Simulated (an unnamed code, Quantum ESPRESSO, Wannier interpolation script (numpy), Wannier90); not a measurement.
# FeB in the unnamed code and in Quantum ESPRESSO with Wannier90, part 2 of 2

Aim: run one cell of FeB through two programs and see how far the Hall conductivities agree.

unnamed code, and Quantum ESPRESSO with Wannier90; PBE, plane waves, spinors with spin–orbit coupling; Wannier interpolation.

So far. Step 4 (Interpolation on dense meshes): On the meshes from coarse to fine the spin Hall component z:xy at 300 K reads -80, -62 and -66 (hbar/e) S/cm. The last step changes it by about 6 %. Step 5 (SCF on spinors, Quantum ESPRESSO): The run ends ferromagnetic, in the typed pattern.

## 6. Non-self-consistent run

Level of this step: PBE plane-wave DFT on spinors with spin-orbit coupling, PseudoDojo norm-conserving fully relativistic potentials (Quantum ESPRESSO).

This interface needs every point of a uniform mesh, without symmetry, and many empty states for the outer window.

Input file nscf.in:

```
&control
  calculation = 'nscf', prefix = 'w', outdir = './tmp', pseudo_dir = './pseudo', verbosity = 'low'
/
&system
  ibrav = 0, nat = 4, ntyp = 2
  ecutwfc = 77
  occupations = 'smearing', smearing = 'fd', degauss = 0.003675
  nbnd = 122
  noncolin = .true., lspinorb = .true.
  starting_magnetization(1) = 0.262, angle1(1) = 0.0000, angle2(1) = 0.0000
  nosym = .true., noinv = .true.
/
&electrons
  conv_thr = 1e-09, mixing_beta = 0.4, mixing_mode = 'plain', electron_maxstep = 100, diago_full_acc = .true.
/
CELL_PARAMETERS angstrom
 1.45245122 -3.79189529 0.00000000
 1.45245122 3.79189529 0.00000000
 0.00000000 0.00000000 2.92077102
ATOMIC_SPECIES
 Fe 1.0 Fe.upf
 B 1.0 B.upf
ATOMIC_POSITIONS crystal
 Fe 0.85423014 0.14576986 0.75000000
 Fe 0.14576986 0.85423014 0.25000000
 B 0.56660974 0.43339026 0.75000000
 B 0.43339026 0.56660974 0.25000000
K_POINTS crystal
125
 0.0000000000 0.0000000000 0.0000000000 0.00800000
 0.0000000000 0.0000000000 0.2000000000 0.00800000
 0.0000000000 0.0000000000 0.4000000000 0.00800000
 ... (the rest of the uniform mesh)
```

Run with:

```sh
$ OMP_NUM_THREADS=1 mpirun -n 4 pw.x -nk 4 -in nscf.in > nscf.out
```

Log:

```text
[excerpt: banner, timings and solver notes left out]
[banner, memory and clock lines left out]
     bravais-lattice index     =            0
     lattice parameter (alat)  =       7.6733  a.u.
     unit-cell volume          =     217.1111 (a.u.)^3
     number of atoms/cell      =            4
     number of atomic types    =            2
     number of electrons       =        38.00
     number of Kohn-Sham states=          122
     kinetic-energy cutoff     =      77.0000  Ry
     charge density cutoff     =     308.0000  Ry
[...]
new r_m :   0.1804 (alat units)  1.3843 (a.u.) for type    2
     The potential is recalculated from file :
     ./tmp/w.save/charge-density
     Starting wfcs are   56 randomized atomic wfcs +   66 random wfcs
     Band Structure Calculation
     End of band structure calculation
     Number of k-points >= 100: set verbosity='high' to print the bands.
     the Fermi energy is    18.4517 ev
     (compare with:    18.4560 eV, computed in scf)
     XML data file, pseudopotentials, collected wavefunctions
```

## 7. Overlaps, projections and spin matrices

Overlaps between neighbouring points give spreads and the position operator; the spin matrices serve the spin current.

Input file pw2wan.in:

```
&inputpp
  outdir = './tmp', prefix = 'w', seedname = 'w'
  write_mmn = .true., write_amn = .true., write_spn = .true., spn_formatted = .true.
/
```

Run with:

```sh
$ OMP_NUM_THREADS=1 mpirun -n 4 pw2wannier90.x -in pw2wan.in > pw2wannier90.out
```

Log:

```text
[excerpt: banner, timings and solver notes left out]
[banner, memory and clock lines left out]
     Reading nscf_save data
     ./tmp/w.save/
     IMPORTANT: XC functional enforced from input :
     Exchange-correlation= PBE
                           (   1   4   3   4   0   0   0)
     Any further DFT definition will be discarded
     Please, verify this is what you really want
     Reading collected, re-writing distributed wavefunctions
      Spin CASE ( non-collinear )
  Wannier mode is: standalone
  -----------------
  *** Reading nnkp
  -----------------
[...]
0.357698   -0.661586    0.539478  1  1  1    1.000000
[... cut ...]
  *** Compute  A projections
  Number of local k points =      125
  AMN calculated
  ---------------
  *** Compute  M
  ---------------
  Number of local k points =      125
  MMN calculated
  ------------------
  *** Compute  Spin
  ------------------
  Number of local k points =      125
  SPIN calculated
  *** Orbital terms are not computed
  *** SHC terms are not computed
  ----------------
  *** Write bands
  ----------------
  *** Plot info is not printed
  *** Parity info is not printed
  ------------
  *** Stop pp
  ------------
     Internal routines:
     Internal routines:
```

## 8. Wannier90

The subspace is chosen for smoothness across the zone with the frozen states kept; with no localisation steps the functions are the projections of the trial orbitals on that subspace.

Input file w.win:

```
num_wann = 52
num_bands = 106
exclude_bands = 1-16
dis_win_max = 70.07
dis_froz_max = 21.46
dis_num_iter = 100
dis_conv_tol = 1e-7
dis_mix_ratio = 0.8
num_iter = 0
conv_tol = 1e-6
conv_window = 4
num_print_cycles = 50
guiding_centres = true
spinors = true
spn_formatted = true
write_u_matrices = true
begin projections
f=0.854230,0.145770,0.750000:s;p;d
f=0.145770,0.854230,0.250000:s;p;d
f=0.566610,0.433390,0.750000:s;p
f=0.433390,0.566610,0.250000:s;p
end projections
begin unit_cell_cart
ang
 1.45245122 -3.79189529 0.00000000
 1.45245122 3.79189529 0.00000000
 0.00000000 0.00000000 2.92077102
end unit_cell_cart
begin atoms_frac
Fe 0.85423014 0.14576986 0.75000000
Fe 0.14576986 0.85423014 0.25000000
B 0.56660974 0.43339026 0.75000000
B 0.43339026 0.56660974 0.25000000
end atoms_frac
mp_grid = 5 5 5
begin kpoints
 0.0000000000 0.0000000000 0.0000000000
 0.0000000000 0.0000000000 0.2000000000
 0.0000000000 0.0000000000 0.4000000000
 ... (the rest of the uniform mesh)
end kpoints
```

Run with:

```sh
$ OMP_NUM_THREADS=1 mpirun -n 4 wannier90.x w > wannier90.out
```

Log:

```text
[excerpt: banners, tables of k-points and intermediate centres left out]
                                    SYSTEM
                                    ------
                              Lattice Vectors (Ang)
                    a_1     1.452451  -3.791895   0.000000
                    a_2     1.452451   3.791895   0.000000
                    a_3     0.000000   0.000000   2.920771
                   Unit Cell Volume:      32.17254  (Ang^3)
                        Reciprocal-Space Vectors (Ang^-1)
                    b_1     2.162959  -0.828502   0.000000
[...]
 All done: wannier90 exiting
```

Wannier90's subspace iteration was stopped at its cap, which is common practice; the check of the interpolation is the first test of the model.

Numbers from this step:

| Item | Value |
| --- | --- |
| gauge-invariant spread | 25.75 Å² |
| diagonal spread | 0.003260 Å² |
| off-diagonal spread | 21.45 Å² |
| total spread | 47.20 Å² |

Interpolated by postw90 (geninterp) along a path through the zone, the model misses the run's bands near the Fermi energy by 7.9 meV r.m.s. (63 meV at most).

## 9. Interpolation on dense meshes

The same sums are made on Wannier90's model.

A script takes Wannier90's subspace and gauge as they are, with no iterations of its own, and reads the exact spin matrices. Pairs of states closer than 0.02 eV are damped in the spin and orbital sums (the key broadening serves the optics alone). Meshes are rounded to multiples of the Wannier mesh, and the results are averaged over the point group, which imposes its zeros and equalities. Vectors are given as (σ_yz, σ_zx, σ_xy). The axis is that of the majority spin, which the programs print as a positive magnetization (up less down electrons); the magnetic moment of electrons points against their spin, so papers that count along it give the other sign.

Input file berry.in:

```
seed = w
model = wannier90
reduce_mesh = true
fermi_energy = 18.45603
temperature = 300
threads = 4
electrons = 22
moments = 0.000 0.000 1.648  0.000 -0.000 1.648  0.000 0.000 -0.042  0.000 -0.000 -0.042
meshes = 15 15 15  30 30 30  45 45 45
outer_window = 4.3 70.07
frozen_window = 4.3 21.46
broadening = 0.05
plane = -0.5 -0.5 -0.0  1 0 0  0 1 0
plane_points = 61
node_window = 0.2
node_mesh = 10
```

Run with:

```sh
$ python berry.py berry.in
```

Log:

```text
Wannier interpolation of Berry-phase quantities

 bands 106, functions 52, k-points 125 (5 5 5), neighbours 8
 states in the outer window: 92 to 105; frozen: 27 to 29
 subspace: Omega_I = 25.7497 A^2 [...]; least singular value of the projections 2.66e-01; [...]; share on the trial orbitals 0.9866
 total spread 47.2030 A^2
   n      centre (A)                     spread (A^2)
   1    1.4525   -2.6975    2.1906     1.5959
   2    1.4525   -2.6989    2.1906     1.6076
   3    1.4525   -2.7227    2.1906     1.5236
   4    1.4525   -2.7215    2.1906     1.5481
   5    1.4525   -2.7111    2.1906     1.5181
   6    1.4525   -2.7174    2.1906     1.5436
[...]
sums are averaged over 8 operations of the point group (4 with time reversal)
 Fermi level of the model for 22 electrons at 300 K: 18.4725 eV (+16 meV from the typed one)
 model ready after 15 s

 anomalous Hall conductivity at the Fermi level (S/cm)
   mesh            T = 0: yz          zx          xy    |  T: yz          zx          xy       seconds   points summed
   15   15   15          0.0         0.0      -406.0  |         0.0         0.0      -400.6       6.9      3375
   30   30   30          0.0         0.0      -468.1  |         0.0         0.0      -372.3      12.4      6500
   45   45   45          0.0         0.0      -303.6  |         0.0         0.0      -325.1      28.9     15625
 mesh 15 15 15: spin Hall z:xy x:yz y:zx     -87.6     451.6      26.2; orbital    3131.6    2449.7    2623.5; Nernst   0.000   0.000  -0.253
 mesh 30 30 30: spin Hall z:xy x:yz y:zx     -59.8     487.0      97.7; orbital    3154.0    2214.2    3094.8; Nernst   0.000   0.000   0.679
 mesh 45 45 45: spin Hall z:xy x:yz y:zx     -52.9     443.1     113.1; orbital    3163.9    2149.4    2983.4; Nernst   0.000   0.000   0.262
 largest part removed by the averaging on the shifted mesh 15 15 15 (noise of model and mesh): ahc 11, shc 147, ohc 50

 at the Fermi level, T = 300 K: states below 22.000, density of states 2.413 /eV a cell
 anomalous Nernst conductivity yz zx xy (A/(m K)):     0.000     0.000     0.262
 plasma energies xx yy zz (eV):    4.930    4.728    5.770
 spin moment of the model (muB):    0.000    0.000    3.259
 orbital moment about the atoms (muB):   0.0000   0.0000   0.0674
 spin Hall conductivity ((hbar/e) S/cm); rows current, columns field
   x         0.0        0.0        0.0
             0.0        0.0      443.1
             0.0      333.8        0.0
   y         0.0        0.0     -431.0
             0.0        0.0        0.0
           113.1        0.0        0.0
   z         0.0      -52.9        0.0
            21.5        0.0        0.0
             0.0        0.0        0.0
 orbital (atom-centred) Hall conductivity ((hbar/e) S/cm); rows current, columns field
   x         0.0        0.0        0.0
             0.0        0.0     2149.4
             0.0    -2004.7        0.0
   y         0.0        0.0    -2275.0
             0.0        0.0        0.0
          2983.4        0.0        0.0
   z         0.0     3163.9        0.0
         -1533.2        0.0        0.0
             0.0        0.0        0.0
[...]
curvature map on 61 x 61 points: largest |Omega| x y z (A^2)        0.0        0.0        4.1

 touching points of neighbouring bands within 0.2 eV: 33 found (31 s; the search isn't exhaustive)
    k (fractional)              lower band  E-EF (eV)  Chern number
   0.0000  -0.5000   0.3086       21       0.108 line or unresolved
   0.5000   0.0000   0.3086       21       0.108 line or unresolved
  -0.4092  -0.3748   0.1722       23       0.051 line or unresolved
   0.5000   0.0000  -0.3086       21       0.108 line or unresolved
   0.0000   0.5000  -0.3086       21       0.108 line or unresolved
   0.2242  -0.2370   0.0000       23      -0.003 line or unresolved
  -0.2370   0.2242   0.0000       23      -0.003 line or unresolved
   0.2941  -0.4740   0.1545       23       0.123 line or unresolved
  -0.4740   0.2941   0.1545       23       0.123 line or unresolved
   0.4486  -0.3102   0.0000       23       0.179 line or unresolved
  -0.3102   0.4486   0.0000       23       0.179 line or unresolved
  -0.1928   0.1928  -0.5000       21      -0.056 line or unresolved
   0.1928  -0.1928  -0.5000       21      -0.056 line or unresolved
  -0.1036  -0.1036  -0.1583       22      -0.143 line or unresolved
  -0.2321   0.2288   0.0000       23      -0.009 line or unresolved
   0.2288  -0.2321   0.0000       23      -0.009 line or unresolved
  -0.3604   0.2992   0.0000       23       0.128 line or unresolved
   0.2992  -0.3604   0.0000       23       0.128 line or unresolved
  -0.2269   0.2340   0.0000       23      -0.007 line or unresolved
   0.2340  -0.2269   0.0000       23      -0.007 line or unresolved
  -0.3783   0.2620  -0.1766       23      -0.029       -1
   0.2620  -0.3783  -0.1766       23      -0.029       -1
  -0.2570   0.2062   0.0000       23       0.078 line or unresolved
   0.2062  -0.2570   0.0000       23       0.078 line or unresolved
   0.3783  -0.2620  -0.1766       23      -0.029       -1
  -0.2620   0.3783  -0.1766       23      -0.029       -1
  -0.5000  -0.5000  -0.3734       24      -0.150 line or unresolved
  -0.3835  -0.3835  -0.2038       22       0.072 line or unresolved
  -0.2089   0.2089  -0.5000       23      -0.066 line or unresolved
   0.2089  -0.2089  -0.5000       23      -0.066 line or unresolved
   0.1256   0.1256  -0.1848       23       0.195 line or unresolved
   0.2950  -0.4753  -0.1543       23       0.122 line or unresolved
  -0.1512  -0.1512   0.0896       23       0.100 line or unresolved

 done after 112 s
```

It took 1.9 min on 4 threads; peak memory 1 GiB; 4.5 min of CPU time.

The model follows the run's bands within 1.5 eV of the Fermi energy to 7.9 meV r.m.s. and 63 meV at worst, inside the 50 and 400 meV that were set as limits.

On the meshes from coarse to fine the Hall conductivity along the spin axis at 300 K reads -401, -372 and -325 S/cm. The last step changes it by about 15 %, so the sum is not converged.

On the meshes from coarse to fine the spin Hall component z:xy at 300 K reads -88, -60 and -53 (hbar/e) S/cm. The last step changes it by about 13 %, so the sum is not converged.

## 10. The two chains compared

Potentials: norm-conserving in the unnamed code, norm-conserving in Quantum ESPRESSO (the same PseudoDojo files). Cutoffs 980 and 1047.6 eV, self-consistent meshes 8×8×7 and 8×8×7, smearing 0.05 and 0.05 eV.

```
                                              quantity   unnamed  Quantum ESPRESSO
          Hall conductivity along the spin axis (S/cm)      -336              -325
                spin Hall conductivity ((hbar/e) S/cm)       -66               -53
miss along the path near the Fermi energy, r.m.s. (eV)  0.004908            0.0079
```

The runs together. Table of anomalous Hall conductivity by shift of the Fermi energy, zero at the neutral filling:

| shift of the Fermi energy (eV) | unnamed code (S/cm) | Quantum ESPRESSO (S/cm) |
| --- | --- | --- |
| -1.4 | -1256 | -1254 |
| -1.2 | -1682 | -1700 |
| -1.0 | -566 | -562 |
| -0.8 | -378 | -334 |
| -0.6 | -490 | -489 |
| -0.4 | -350 | -333 |
| -0.2 | -234 | -270 |
| 0.0 | -336 | -325 |
| 0.2 | -598 | -572 |
| 0.4 | -228 | -219 |
| 0.6 | -329 | -341 |
| 0.8 | -179 | -150 |
| 1.0 | -98.7 | -90.4 |
| 1.2 | -203 | -191 |
| 1.4 | -363 | -353 |

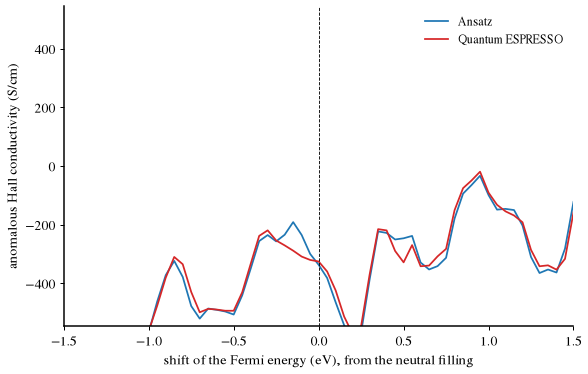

Anomalous Hall conductivity, plotted against shift of the Fermi energy.

## 11. Results

- Hall conductivity along the spin axis, the unnamed code: -336 S/cm
- Hall conductivity along the spin axis, Quantum ESPRESSO: -325 S/cm
- spin Hall conductivity, the unnamed code: -66 (hbar/e) S/cm
- spin Hall conductivity, Quantum ESPRESSO: -53 (hbar/e) S/cm

What this shows: The Hall conductivities, -336 and -325, differ by 3.3 % of the larger, which lies inside the last mesh step of the sums (47), so no difference between the programs is shown. The spin Hall conductivities, -66 and -53, differ by 20 % of the larger, more than the last mesh step of either sum. The cause can lie in the models or in the self-consistent states themselves; these runs don't tell which. In doubt for the unnamed code: the spin Hall value (on the coarsest mesh the averaging over the point group removed a part that isn't small against it). A shift of the Fermi energy by ±0.1 eV moves the largest component of the unnamed-code model between -464 and -235 S/cm, so doping, disorder or another functional can change it much. Leaving out the off-diagonal position elements (the tight-binding limit) moves the Hall vector by 0.34 %. In doubt for Quantum ESPRESSO: the Hall value (not converged in the mesh) and the spin Hall value (not converged in the mesh; on the coarsest mesh the averaging over the point group removed a part that isn't small against it). Over the scan the two curves (xy) lie furthest apart at a shift of -1.25 eV (-1733 against -1840), which is 5.9 % of the larger curve's peak. Both models are summed by one script on like meshes, so this tests the states and the Wannier functions, not the sum. The spin operators differ too: projected for the unnamed code, exact for Quantum ESPRESSO. postw90, at 0 K, on coarse meshes and at the typed Fermi energy, gives a Hall vector of (0, 0, -479) S/cm on 12×12×11 and a spin Hall component z:xy of -45.8 on 15×15×15; sums at 0 K on such meshes scatter widely, and this one lies far from the dense value. The self-consistent runs give net moments of 3.24 and 3.24 μB a cell. In the results only the spin Hall component with the spin along the moments is given; where spin–orbit splittings are small, it also hangs on the damping of close pairs (0.02 eV here). Only the intrinsic part is computed; wherever there are carriers, scattering adds side-jump and skew parts of either sign. The typed magnetic state was kept; it was not shown to be the lowest, and a real sample may order otherwise. The cell comes from a database of computed structures and need not be a phase that has been made.

[Logs and program files are shortened in this print: banners, set-up blocks, solver, clock and traceback lines can be left out without a mark of their own.]

[Logs are printed without paths, hosts, clocks, repeated set-up lines and the standing remarks that a program may print on its own settings, such as how far it seeks lower states.]

[Hosts, paths, dates, database ids (printed as entryN), source tags and the programs' standing remarks are cut or masked in the printed files.]

[Where a cell is said to come from a database of computed structures, the database is the Materials Project.]

[Lattice constants of own cells that a recipe calls measured were typed without a cited source.]

[This study's Quantum ESPRESSO runs used version 7.5.]
